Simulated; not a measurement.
# Neighbours in Rb₃Bi, shell by shell

Rb₃Bi (space group Fm3̄m, No. 225), a = 8.907 Å. Cell and atoms were relaxed with PBEsol.

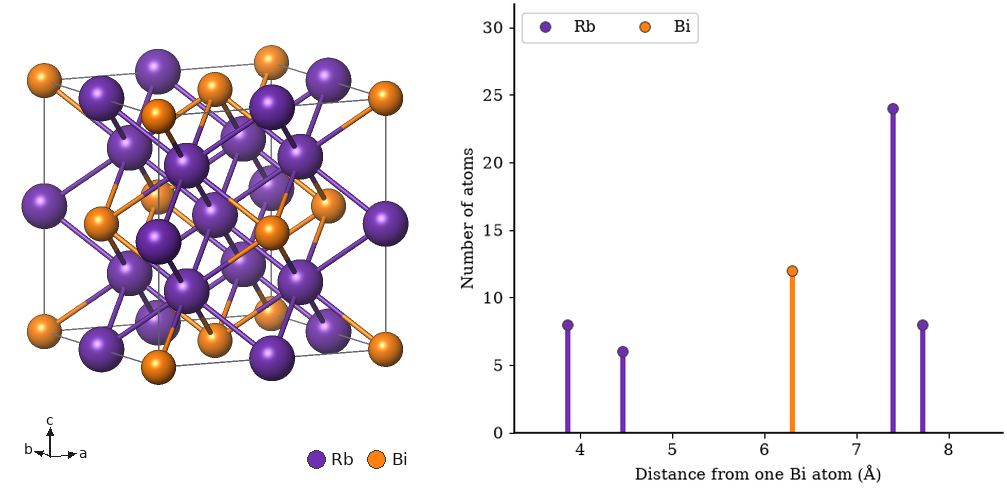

Counting outward from one Bi, the atoms come in shells: 8 Rb at 3.86 Å, 6 Rb at 4.45 Å, 12 Bi at 6.30 Å and 24 Rb at 7.39 Å. A pair distribution function has its peaks at these distances, each broadened by the atoms' motion. The nearest other Bi atoms lie 6.30 Å away, 1.63 times as far as the first shell.

| distance (Å) | element | atoms |
| --- | --- | --- |
| 3.857 | Rb | 8 |
| 4.454 | Rb | 6 |
| 6.298 | Bi | 12 |
| 7.386 | Rb | 24 |
| 7.714 | Rb | 8 |

Whether Rb₃Bi takes this structure at room conditions isn't tested here.

Measured cost: 9.7 s on 4 threads of Arm Neoverse V1, shared host (cell relaxation, PBEsol, Rb3Bi, 4 atoms, k-mesh 8×8×8, cutoff 420 eV).
